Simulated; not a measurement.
# C₆H₈Ge: one molecule under many settings

How do the results and run time of C₆H₈Ge respond when the settings are drawn wide?

Method: the settings change from run to run; program: unnamed code, Gaussian basis.

## Step 1: The geometry

The structure was relaxed beforehand with PBE0-D4 in a triple-zeta def2 set.

SMILES `[GeH3][c]1ccccc1`, 15 atoms, charge 0, spin multiplicity 1.

Atoms are counted from 1 here; the program's logs count them from 0.

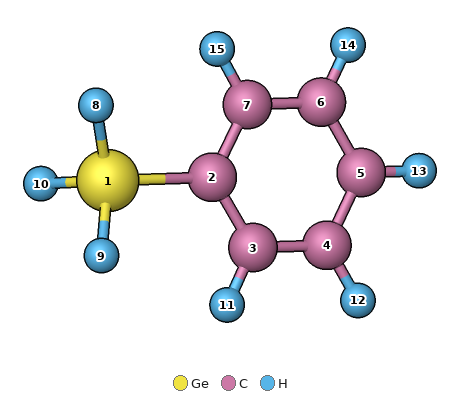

The structure; germanium yellow, carbon pink, hydrogen blue; atoms are numbered from 1 in the order of the file.

## Step 2: revPBE0/aug-cc-pVDZ

Options: unrestricted orbitals, coordinates scaled by 1.25.

File in.yaml:

```yaml
crystal:
  periodic: [false, false, false]
  atoms:
    - {symbol: Ge, position_ang: [-0.894424, 0.608843, 2.956040]}
    - {symbol: C, position_ang: [-0.193813, 0.145549, 0.674161]}
    - {symbol: C, position_ang: [1.016024, -1.062833, 0.343403]}
    - {symbol: C, position_ang: [1.498199, -1.413515, -1.284814]}
    - {symbol: C, position_ang: [0.775856, -0.556100, -2.607013]}
    - {symbol: C, position_ang: [-0.426949, 0.652834, -2.295594]}
    - {symbol: C, position_ang: [-0.906089, 1.000245, -0.665810]}
    - {symbol: H, position_ang: [-1.443180, 2.445399, 3.101693]}
    - {symbol: H, position_ang: [0.564639, 0.266059, 4.159725]}
    - {symbol: H, position_ang: [-2.376002, -0.512176, 3.457738]}
    - {symbol: H, position_ang: [1.598089, -1.739570, 1.365386]}
    - {symbol: H, position_ang: [2.442769, -2.356255, -1.521407]}
    - {symbol: H, position_ang: [1.153356, -0.827089, -3.879975]}
    - {symbol: H, position_ang: [-0.991781, 1.330227, -3.324696]}
    - {symbol: H, position_ang: [-1.843943, 1.955005, -0.441962]}
basis:
  gaussian: {orbitals: aug-cc-pVDZ}
magnetization: {spin_polarized: true, initial_magnetization: 0}
hamiltonian: {xc: {name: revPBE0}}
output: {forces: true}
```

Started as:

```
dft run in.yaml --threads 2 --pin off --events-out ev --progress --plain --max-ram 32768MiB --backend cpu
```

What it wrote:

```text
Functional definition: revPBE0
  name "revPBE0"
  cite "Zhang & Yang, Phys. Rev. Lett. 80, 890 (1998) doi:10.1103/PhysRevLett.80.890"
  cite "Adamo & Barone, J. Chem. Phys. 110, 6158 (1999) doi:10.1063/1.478522"
  cite "Perdew, Burke & Ernzerhof, Phys. Rev. Lett. 77, 3865 (1996) doi:10.1103/PhysRevLett.77.3865"
  parameter a = 0.25
  parameter kappa = 1.245
  parameter beta = 0.06672455060314922
  exchange = (1 - a)*pbe_x(kappa = kappa, mu = beta*pi^2/3) + a*exact_x
  correlation = pbe_c(beta = beta)
2521 factors; integrals over basis functions are off by at most 8.6e-4 eV
mean field evaluation 1: about -62840.1249 eV, gradient 3.1e1 eV
mean field evaluation 2: about -62789.5796 eV, gradient 7.8e1 eV
mean field evaluation 4: about -62845.9531 eV, gradient 1.0e1 eV
mean field evaluation 8: about -62846.5985 eV, gradient 4.0e-1 eV
mean field evaluation 16: about -62846.6038 eV, gradient 7.7e-4 eV
mean field evaluation 32: about -62846.6847 eV, gradient 2.8e-3 eV
mean field -62846.68468050 eV, -2309.5730629956 hartree, gradient 1.3e-5 eV, S^2 0.624086; 3 other end points of the search recorded, 0 dependent functions left out
the calculation of the forces begins
reference -62846.68480164 eV, -2309.5730674471 hartree; 38, 38 occupied and 208, 208 virtual orbitals, 2521 factors
Total energy: -62846.68480164 eV, -2309.5730674471 hartree
Atom 0 at    -0.894424     0.608843     2.956040 Å, force    -0.028585    -0.008095     0.039085 eV/Å
Atom 1 at    -0.193813     0.145549     0.674161 Å, force     0.993600    -0.724135    -3.371635 eV/Å
Atom 2 at     1.016024    -1.062833     0.343403 Å, force    -0.674481     0.840575    -1.581575 eV/Å
Atom 3 at     1.498199    -1.413515    -1.284814 Å, force    -1.462432     1.494480     0.319182 eV/Å
Atom 4 at     0.775856    -0.556100    -2.607013 Å, force    -0.580386     0.442648     2.010898 eV/Å
Atom 5 at    -0.426949     0.652834    -2.295594 Å, force     0.925515    -1.068581     1.573457 eV/Å
Atom 6 at    -0.906089     1.000245    -0.665810 Å, force     1.308707    -1.287502    -0.541585 eV/Å
Atom 7 at    -1.443180     2.445399     3.101693 Å, force     0.856269    -2.778351    -0.276611 eV/Å
Atom 8 at     0.564639     0.266059     4.159725 Å, force    -2.178425     0.515348    -1.875649 eV/Å
Atom 9 at    -2.376002    -0.512176     3.457738 Å, force     2.243644     1.672294    -0.811646 eV/Å
Atom 10 at     1.598089    -1.739570     1.365386 Å, force    -2.032825     2.360642    -3.544901 eV/Å
Atom 11 at     2.442769    -2.356255    -1.521407 Å, force    -3.278764     3.273110     0.818020 eV/Å
Atom 12 at     1.153356    -0.827089    -3.879975 Å, force    -1.316833     0.943711     4.437217 eV/Å
Atom 13 at    -0.991781     1.330227    -3.324696 Å, force     1.962656    -2.352840     3.569984 eV/Å
Atom 14 at    -1.843943     1.955005    -0.441962 Å, force     3.262339    -3.323303    -0.764239 eV/Å
Dipole moment:    -0.000624     0.002197     0.005543 e Å
```

Run time: 68 s. Hardware: 2 threads of AMD EPYC 7R13, shared host; peak memory 1.6 GiB.

Largest force 4.724 eV/Å, dipole 0.03 D, ⟨S²⟩ 0.624. The spin excess of 0.62 shows a contaminated determinant.

## Step 3: B2PLYP/def2-TZVPP

Set apart from the defaults: unrestricted orbitals, atoms shaken by 0.03 Å, finite nuclei.

File in.yaml:

```yaml
crystal:
  periodic: [false, false, false]
  atoms:
    - {symbol: Ge, position_ang: [-0.752973, 0.499968, 2.346262]}
    - {symbol: C, position_ang: [-0.113186, 0.099854, 0.535015]}
    - {symbol: C, position_ang: [0.795747, -0.864189, 0.212636]}
    - {symbol: C, position_ang: [1.177244, -1.130715, -1.066228]}
    - {symbol: C, position_ang: [0.593011, -0.452703, -2.071996]}
    - {symbol: C, position_ang: [-0.397890, 0.487396, -1.882221]}
    - {symbol: C, position_ang: [-0.723016, 0.753986, -0.423198]}
    - {symbol: H, position_ang: [-1.182674, 2.038524, 2.466210]}
    - {symbol: H, position_ang: [0.485714, 0.184503, 3.316795]}
    - {symbol: H, position_ang: [-1.830405, -0.428676, 2.796374]}
    - {symbol: H, position_ang: [1.240799, -1.422502, 1.057016]}
    - {symbol: H, position_ang: [1.935562, -1.882946, -1.202943]}
    - {symbol: H, position_ang: [0.893412, -0.710095, -3.094340]}
    - {symbol: H, position_ang: [-0.768165, 1.096444, -2.668619]}
    - {symbol: H, position_ang: [-1.475134, 1.519543, -0.387818]}
basis:
  gaussian: {orbitals: def2-TZVPP, nuclear_model: gaussian}
magnetization: {spin_polarized: true, initial_magnetization: 0}
hamiltonian: {xc: {name: B2PLYP}}
output: {forces: true}
```

Started as:

```
dft run in.yaml --threads 2 --pin off --events-out ev --progress --plain --max-ram 32768MiB --backend cuda --devices 0, --max-vram 18GiB
```

What it wrote:

```text
Functional definition: B2PLYP
  name "B2PLYP"
  cite "Grimme, J. Chem. Phys. 124, 034108 (2006) doi:10.1063/1.2148954"
  cite "Becke, Phys. Rev. A 38, 3098 (1988) doi:10.1103/PhysRevA.38.3098"
  cite "Lee, Yang & Parr, Phys. Rev. B 37, 785 (1988) doi:10.1103/PhysRevB.37.785"
  parameter a = 0.53
  parameter c = 0.27
  exchange = (1 - a)*b88_x + a*exact_x
  correlation = (1 - c)*lyp_c + c*(mp2_os + mp2_ss)
2088 factors; integrals over basis functions are off by at most 9.9e-4 eV
mean field evaluation 1: about -62837.2631 eV, gradient 4.0e1 eV
mean field evaluation 2: about -62837.4975 eV, gradient 3.9e1 eV
mean field evaluation 4: about -62844.8521 eV, gradient 4.1e0 eV
mean field evaluation 8: about -62844.9308 eV, gradient 6.0e-1 eV
mean field evaluation 16: about -62844.9326 eV, gradient 3.1e-4 eV
mean field evaluation 32: about -62844.9004 eV, gradient 5.5e-1 eV
mean field -62844.93255298 eV, -2309.5086734968 hartree, gradient 4.3e-6 eV, S^2 0.000000; 2 other end points of the search recorded, 0 dependent functions left out
15 core orbitals not correlated: weight in the atoms' cores, before any rotation towards them, 1.000 or more for the frozen orbitals, at most 0.000 for the correlated occupied ones
reference -62844.93275808 eV, -2309.5086810340 hartree; 23, 23 occupied and 308, 308 virtual orbitals, 2088 factors
second order -40.17058780 eV of doubles, -0.00000000 eV of singles
the calculation of the forces begins
Total energy: -62855.77881678 eV, -2309.9072663397 hartree
Atom 0 at    -0.752973     0.499968     2.346262 Å, force     1.688381     0.776183     0.719572 eV/Å
Atom 1 at    -0.113186     0.099854     0.535015 Å, force    -0.663689    -0.163297     2.978275 eV/Å
Atom 2 at     0.795747    -0.864189     0.212636 Å, force     1.532655    -1.525493     2.133239 eV/Å
Atom 3 at     1.177244    -1.130715    -1.066228 Å, force     0.884158    -1.189418     1.534315 eV/Å
Atom 4 at     0.593011    -0.452703    -2.071996 Å, force    -0.749900     0.642629    -3.447052 eV/Å
Atom 5 at    -0.397890     0.487396    -1.882221 Å, force     0.658376    -0.119186     4.211517 eV/Å
Atom 6 at    -0.723016     0.753986    -0.423198 Å, force    -1.280081     1.761498    -7.375659 eV/Å
Atom 7 at    -1.182674     2.038524     2.466210 Å, force     0.237345    -1.086556    -0.119216 eV/Å
Atom 8 at     0.485714     0.184503     3.316795 Å, force    -0.768418     0.360390    -0.475733 eV/Å
Atom 9 at    -1.830405    -0.428676     2.796374 Å, force    -0.697929    -0.332636     0.092500 eV/Å
Atom 10 at     1.240799    -1.422502     1.057016 Å, force    -0.071760     0.241026    -0.690691 eV/Å
Atom 11 at     1.935562    -1.882946    -1.202943 Å, force     0.045820    -0.066532    -0.385449 eV/Å
Atom 12 at     0.893412    -0.710095    -3.094340 Å, force    -0.074576     0.266162     0.279281 eV/Å
Atom 13 at    -0.768165     1.096444    -2.668619 Å, force    -0.532060     0.210889    -0.409434 eV/Å
Atom 14 at    -1.475134     1.519543    -0.387818 Å, force    -0.208323     0.224341     0.954534 eV/Å
Dipole moment:    -0.017599    -0.018880    -0.171808 e Å
```

It took 18 s on 1 × H100 (card shared with other runs) with 2 threads of AMD EPYC 7R13, shared host; peak host memory 2.3 GiB.

Largest force 7.690 eV/Å, dipole 0.83 D, ⟨S²⟩ 0.000.

## Step 4: B2GP-PLYP/def2-mTZVP

This run has relativity set to none.

File in.yaml:

```yaml
crystal:
  periodic: [false, false, false]
  atoms:
    - {symbol: Ge, position_ang: [-0.715539, 0.487074, 2.364832]}
    - {symbol: C, position_ang: [-0.155050, 0.116439, 0.539329]}
    - {symbol: C, position_ang: [0.812819, -0.850266, 0.274723]}
    - {symbol: C, position_ang: [1.198559, -1.130812, -1.027851]}
    - {symbol: C, position_ang: [0.620685, -0.444880, -2.085611]}
    - {symbol: C, position_ang: [-0.341559, 0.522267, -1.836475]}
    - {symbol: C, position_ang: [-0.724871, 0.800196, -0.532648]}
    - {symbol: H, position_ang: [-1.154544, 1.956319, 2.481354]}
    - {symbol: H, position_ang: [0.451711, 0.212847, 3.327780]}
    - {symbol: H, position_ang: [-1.900801, -0.409741, 2.766190]}
    - {symbol: H, position_ang: [1.278471, -1.391656, 1.092309]}
    - {symbol: H, position_ang: [1.954215, -1.885004, -1.217125]}
    - {symbol: H, position_ang: [0.922685, -0.661671, -3.103980]}
    - {symbol: H, position_ang: [-0.793425, 1.064182, -2.659757]}
    - {symbol: H, position_ang: [-1.475155, 1.564004, -0.353570]}
basis:
  gaussian: {orbitals: def2-mTZVP}
hamiltonian: {xc: {name: B2GP-PLYP}, pseudopotentials: {relativity: none}}
output: {forces: true}
```

Started as:

```
dft run in.yaml --threads 2 --pin off --events-out ev --progress --plain --max-ram 32768MiB --backend cpu
```

What it wrote:

```text
Functional definition: B2GP-PLYP
  name "B2GP-PLYP"
  cite "Karton, Tarnopolsky, Lamère, Schatz & Martin, J. Phys. Chem. A 112, 12868 (2008) doi:10.1021/jp801805p"
  cite "Becke, Phys. Rev. A 38, 3098 (1988) doi:10.1103/PhysRevA.38.3098"
  cite "Lee, Yang & Parr, Phys. Rev. B 37, 785 (1988) doi:10.1103/PhysRevB.37.785"
  parameter a = 0.65
  parameter c = 0.36
  exchange = (1 - a)*b88_x + a*exact_x
  correlation = (1 - c)*lyp_c + c*(mp2_os + mp2_ss)
1684 factors; integrals over basis functions are off by at most 1.3e-3 eV
mean field evaluation 1: about -62831.7100 eV, gradient 4.8e1 eV
mean field evaluation 2: about -62831.7158 eV, gradient 4.8e1 eV
mean field evaluation 4: about -62837.3893 eV, gradient 4.0e0 eV
mean field evaluation 8: about -62837.4218 eV, gradient 4.2e-1 eV
mean field evaluation 16: about -62837.4223 eV, gradient 5.5e-5 eV
mean field -62837.42226307 eV, -2309.2326754331 hartree, gradient 1.5e-6 eV, S^2 0.000000; 0 other end points of the search recorded, 0 dependent functions left out
15 core orbitals not correlated: weight in the atoms' cores, before any rotation towards them, 1.000 or more for the frozen orbitals, at most 0.000 for the correlated occupied ones
reference -62837.42241554 eV, -2309.2326810364 hartree; 23, 23 occupied and 136, 136 virtual orbitals, 1684 factors
second order -31.54080662 eV of doubles, -0.00000000 eV of singles
the calculation of the forces begins
Total energy: -62848.77710592 eV, -2309.6499582115 hartree
Atom 0 at    -0.715539     0.487074     2.364832 Å, force    -0.059056     0.022405     0.157724 eV/Å
Atom 1 at    -0.155050     0.116439     0.539329 Å, force    -0.004184     0.054530     0.119874 eV/Å
Atom 2 at     0.812819    -0.850266     0.274723 Å, force     0.087297    -0.139591     0.145170 eV/Å
Atom 3 at     1.198559    -1.130812    -1.027851 Å, force     0.182688    -0.170411    -0.043823 eV/Å
Atom 4 at     0.620685    -0.444880    -2.085611 Å, force     0.063101    -0.051935    -0.226034 eV/Å
Atom 5 at    -0.341559     0.522267    -1.836475 Å, force    -0.099651     0.132692    -0.191864 eV/Å
Atom 6 at    -0.724871     0.800196    -0.532648 Å, force    -0.170556     0.137616     0.009512 eV/Å
Atom 7 at    -1.154544     1.956319     2.481354 Å, force     0.016251    -0.054822    -0.000723 eV/Å
Atom 8 at     0.451711     0.212847     3.327780 Å, force    -0.045101     0.011833    -0.033049 eV/Å
Atom 9 at    -1.900801    -0.409741     2.766190 Å, force     0.043759     0.036381    -0.008042 eV/Å
Atom 10 at     1.278471    -1.391656     1.092309 Å, force    -0.033482     0.050631    -0.096292 eV/Å
Atom 11 at     1.954215    -1.885004    -1.217125 Å, force    -0.076466     0.076011     0.015944 eV/Å
Atom 12 at     0.922685    -0.661671    -3.103980 Å, force    -0.031823     0.022836     0.107212 eV/Å
Atom 13 at    -0.793425     1.064182    -2.659757 Å, force     0.046862    -0.056413     0.080662 eV/Å
Atom 14 at    -1.475155     1.564004    -0.353570 Å, force     0.080359    -0.071763    -0.036271 eV/Å
Dipole moment:     0.045937    -0.030293    -0.149629 e Å
```

Wall time 22 s (2 threads of AMD EPYC 7R13, shared host).

Largest force 0.254 eV/Å, dipole 0.77 D.

## Step 5: B3LYP/def2-SVPD

This run has atoms shaken by 0.15 Å, D3(BJ) with three-body dispersion.

File in.yaml:

```yaml
crystal:
  periodic: [false, false, false]
  atoms:
    - {symbol: Ge, position_ang: [-0.756407, 0.487960, 2.341362]}
    - {symbol: C, position_ang: [-0.222952, 0.051201, 0.704920]}
    - {symbol: C, position_ang: [1.059011, -0.955136, 0.277651]}
    - {symbol: C, position_ang: [1.139677, -1.231227, -0.921715]}
    - {symbol: C, position_ang: [0.774112, -0.497436, -2.081522]}
    - {symbol: C, position_ang: [-0.303792, 0.309501, -2.148964]}
    - {symbol: C, position_ang: [-0.590649, 0.731749, -0.772333]}
    - {symbol: H, position_ang: [-1.034716, 1.611131, 2.242885]}
    - {symbol: H, position_ang: [0.353181, 0.371348, 3.093042]}
    - {symbol: H, position_ang: [-1.941393, -0.344351, 2.716896]}
    - {symbol: H, position_ang: [1.418317, -1.604353, 0.979682]}
    - {symbol: H, position_ang: [1.887531, -1.841032, -1.286578]}
    - {symbol: H, position_ang: [1.111524, -0.672398, -3.181280]}
    - {symbol: H, position_ang: [-0.782824, 1.102821, -2.726495]}
    - {symbol: H, position_ang: [-1.676167, 1.593176, -0.263583]}
basis:
  gaussian: {orbitals: def2-SVPD}
hamiltonian: {xc: {name: B3LYP}, dispersion: d3bjatm}
output: {forces: true}
```

The command is unchanged.

What it wrote:

```text
Functional definition: B3LYP
  name "B3LYP"
  cite "Stephens, Devlin, Chabalowski & Frisch, J. Phys. Chem. 98, 11623 (1994) doi:10.1021/j100096a001"
  cite "Becke, Phys. Rev. A 38, 3098 (1988) doi:10.1103/PhysRevA.38.3098"
  cite "Lee, Yang & Parr, Phys. Rev. B 37, 785 (1988) doi:10.1103/PhysRevB.37.785"
  cite "Vosko, Wilk & Nusair, Can. J. Phys. 58, 1200 (1980) doi:10.1139/p80-159"
  parameter a0 = 0.2
  parameter ax = 0.72
  parameter ac = 0.81
  exchange = (1 - a0 - ax)*slater_x + ax*b88_x + a0*exact_x
  correlation = (1 - ac)*vwn_rpa_c + ac*lyp_c
1960 factors; their error is unknown
mean field evaluation 1: about -62841.8908 eV, gradient 5.8e1 eV
mean field evaluation 2: about -62832.4642 eV, gradient 8.2e1 eV
mean field evaluation 4: about -62850.2339 eV, gradient 1.3e1 eV
mean field evaluation 8: about -62850.6664 eV, gradient 2.4e-1 eV
mean field evaluation 16: about -62850.7486 eV, gradient 2.9e-3 eV
mean field -62850.74862659 eV, -2309.7224102598 hartree, gradient 5.5e-5 eV, S^2 0.000000; 0 other end points of the search recorded, 0 dependent functions left out
the calculation of the forces begins
reference -62850.74895714 eV, -2309.7224224070 hartree; 38, 38 occupied and 184, 184 virtual orbitals, 1960 factors
Total energy: -62851.49737260 eV, -2309.7499261679 hartree
Atom 0 at    -0.756407     0.487960     2.341362 Å, force    -0.574904   -12.215084     1.193249 eV/Å
Atom 1 at    -0.222952     0.051201     0.704920 Å, force     5.252098    -1.825632   -11.859050 eV/Å
Atom 2 at     1.059011    -0.955136     0.277651 Å, force    -7.455963     5.151321     8.939438 eV/Å
Atom 3 at     1.139677    -1.231227    -0.921715 Å, force     2.392249    -0.039538   -10.297737 eV/Å
Atom 4 at     0.774112    -0.497436    -2.081522 Å, force    -0.760486    -1.104804    -4.376719 eV/Å
Atom 5 at    -0.303792     0.309501    -2.148964 Å, force    -1.258706     3.842550     5.746793 eV/Å
Atom 6 at    -0.590649     0.731749    -0.772333 Å, force    -4.163282    -0.129125     7.455113 eV/Å
Atom 7 at    -1.034716     1.611131     2.242885 Å, force    -4.157386    15.150273    -0.913543 eV/Å
Atom 8 at     0.353181     0.371348     3.093042 Å, force     3.922235    -0.813394     3.250027 eV/Å
Atom 9 at    -1.941393    -0.344351     2.716896 Å, force    -0.509419    -0.559005     0.468519 eV/Å
Atom 10 at     1.418317    -1.604353     0.979682 Å, force     1.389753    -1.446574     2.337960 eV/Å
Atom 11 at     1.887531    -1.841032    -1.286578 Å, force     1.938978    -2.356052    -0.042498 eV/Å
Atom 12 at     1.111524    -0.672398    -3.181280 Å, force     0.500132    -0.676130     2.114752 eV/Å
Atom 13 at    -0.782824     1.102821    -2.726495 Å, force     0.518637    -0.864860    -1.510562 eV/Å
Atom 14 at    -1.676167     1.593176    -0.263583 Å, force     2.966064    -2.113948    -2.505740 eV/Å
Dipole moment:     0.097522    -0.042525    -0.040092 e Å
```

It took 12 s on 2 threads of AMD EPYC 7R13, shared host.

Largest force 15.737 eV/Å, dipole 0.55 D.

[end of part 1 of 2]
